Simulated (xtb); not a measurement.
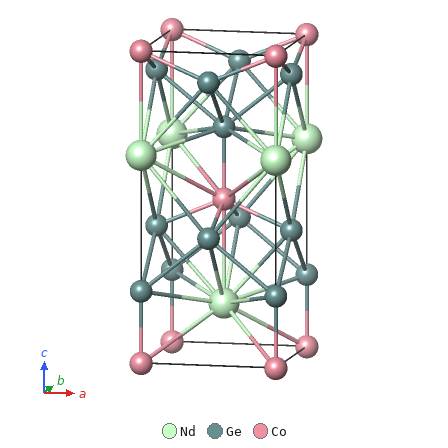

System: NdCoGe₃, space group I4mm (No. 107). The picture shows the conventional cell.

Input file:
```
NdCoGe3
1.0
   -2.1457351000      2.1457351000      4.9088370600
    2.1457351000     -2.1457351000      4.9088370600
    2.1457351000      2.1457351000     -4.9088370600
Nd Ge Co
1 3 1
Direct
    0.6648545200      0.6648545200      0.0000000000
    0.9059084000      0.4059084000      0.5000000000
    0.2294081600      0.2294081600      0.0000000000
    0.4059084000      0.9059084000      0.5000000000
    0.9983205100      0.9983205100      0.0000000000
```

Command:
```bash
xtb POSCAR --gfnff --grad
# again on the cell scaled to each volume, in the same folder, so with the first run's topology
```

Computed with xtb 6.7.1: interatomic potential or force field; energies at scaled volumes of the given cell, shape and fractions fixed, counted from the fit's minimum, third-order Birch-Murnaghan fit.

```tsv
setting	value
method	GFN-FF
potentials	GFN FF
```

What does the calculation give for the energy against volume? The volume takes the values 17.00, 17.36, 17.72, 18.08, 18.44, 18.80, 19.17 Å³/atom.

A third-order Birch–Murnaghan fit gives V0 = 17.16 Å³/atom, B0 = 77.3 GPa and B′ = 5.4. The energy rises from 0.39 meV/atom at volume 17.00 Å³/atom to 44.64 meV/atom at 19.17 Å³/atom.

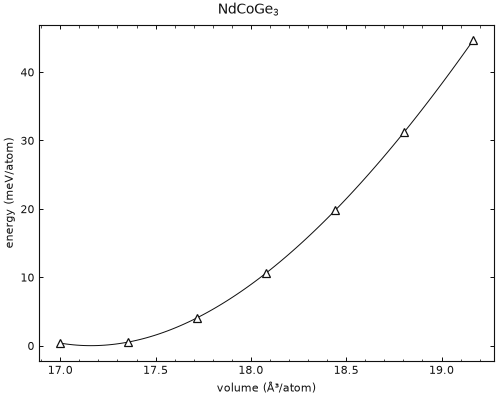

Keep in mind: periodic GFN-FF energy per atom depends on the supercell; shape and atomic fractions are frozen while scaling, which makes layered, chain and framework solids too stiff.

The xtb run behind this took 1.1 s of wall time on one thread of Intel Xeon at 2.5 GHz (Skylake/Cascade Lake). The host was shared with other jobs, which can slow a run.
